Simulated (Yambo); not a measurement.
System: BN, space group R3m, 2 atoms in the primitive cell; a = 2.502 Å, c = 10.119 Å (hexagonal axes). Starting point: PBEsol, PseudoDojo 0.4.1 SR PBEsol standard, no spin polarisation, no spin-orbit coupling, 6×6×6 k mesh, 1143 eV cutoff, fixed occupations (Yambo 5.3.0). Many-body step: G0W0 with frequency dependence of W plasmon pole, bands in the response 154, bands in the self-energy 154, cutoff of the response matrix 12 Ry and cutoff of exchange and Vxc 84 Ry.

In PBEsol the smallest gap over these k points is 4.21 eV, with direct gaps of 4.66 eV at (0.00, 0.33, −0.33), 5.39 eV at F and 6.26 eV at Γ.

What does G0W0 give?

Answer. Over the k points that were corrected, the smallest gap goes from 4.21 eV in PBEsol ((0.00, 0.33, −0.33) to F) to 5.87 eV in G0W0 ((0.00, 0.33, −0.33) to F), a change of +1.66 eV (+40 %). Counted from the valence top, the lowest empty level moves by +1.74 eV at (0.00, 0.33, −0.33), +1.66 eV at F and +1.37 eV at Γ: a spread of 0.37 eV on a mean of 1.59 eV, so one scissor shift describes this level only roughly. Only two empty levels a point were corrected, so a higher one could drop under them. The top filled level also moves against the valence top, by −0.31 eV at Γ. The quasiparticle weight (renormalisation factor) lies between 0.81 and 0.85 for the top filled and first empty levels.

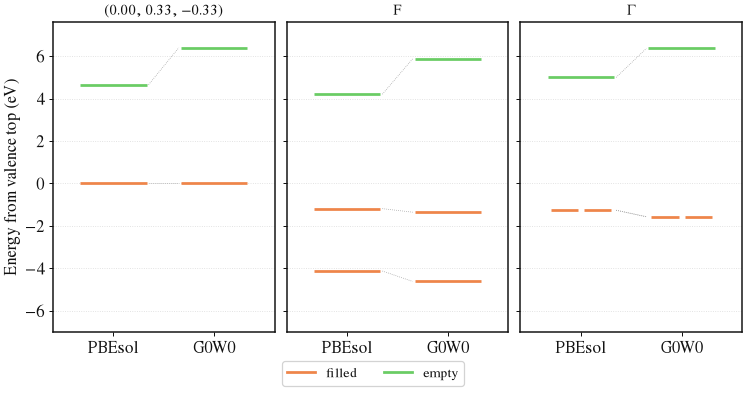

Levels at (0.00, 0.33, −0.33), F and Γ in PBEsol and in G0W0, each set counted from its own valence top. Only the states that were corrected are drawn, so degenerate partners can be missing. In reduced coordinates of the cell that was run, F is (0.5, 0.5, 0).

| k point | PBEsol direct gap (eV) | G0W0 direct gap (eV) |
| --- | --- | --- |
| (0.00, 0.33, −0.33) | 4.66 | 6.40 |
| F | 5.39 | 7.23 |
| Γ | 6.26 | 7.94 |

The k mesh is coarse (spacing up to 0.49 Å⁻¹), so the values aren't converged. The usual form of BN is layered hexagonal. Bands, cutoffs and mesh are finite, so these values aren't at the basis limit.

Timing: the Yambo run behind this (2 atoms in its input) needed 35 min (wall time) on one thread of Intel Xeon Platinum 8259CL (Skylake/Cascade Lake). The host was shared with other jobs, which can slow a run. The ground-state run before it isn't counted.
